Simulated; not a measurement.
# InP: band gap under strain

InP (space group F4̄3m, No. 216), with a = 5.905 Å. The crystal was stretched or squeezed along [110] and left free in the directions perpendicular to that; bands by the unnamed code with r²SCAN and spin–orbit coupling. The gap is that between the band edges, searched over the whole zone.

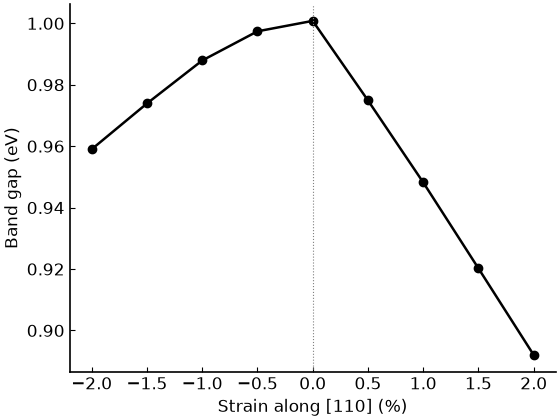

The gap is 1.00 eV without strain. At 0.5 % of compression it narrows by 3 meV, at 0.5 % of stretching it narrows by 26 meV. The two slopes differ since strain splits band edges that are degenerate in the cubic crystal. r²SCAN as a rule gives gaps that are too small; their change with strain is more reliable.

Values given without a source come from calculations.

Wall times in the study that this comes from, which may hold more runs than are used here (unnamed code, r2SCAN, spin-orbit, InP, 2 atoms, k-mesh 6×6×6, cutoff 500 eV), all on 4 threads of Intel Xeon at 2.50GHz (Skylake/Cascade Lake), shared host:

| run | dense mesh | runs | wall time |
| --- | --- | --- | --- |
| SCF | – | 2 | 11 to 12 s each |
| cell relaxation | – | 2 | 32 to 54 s each |
| SCF, dense-mesh levels and bands, from a saved state | 12×12×12 | 1 | 30 s |
| SCF and states at listed k-points, from a saved state | – | 9 | 31 to 45 s each |
| relaxation of atoms | – | 13 | 54 to 72 s each |
| SCF, dense-mesh levels and bands, from a saved state | 8×8×8 | 8 | 37 to 57 s each |

Each time is that of one step. Some steps read the files of earlier runs, which need not all be listed here.
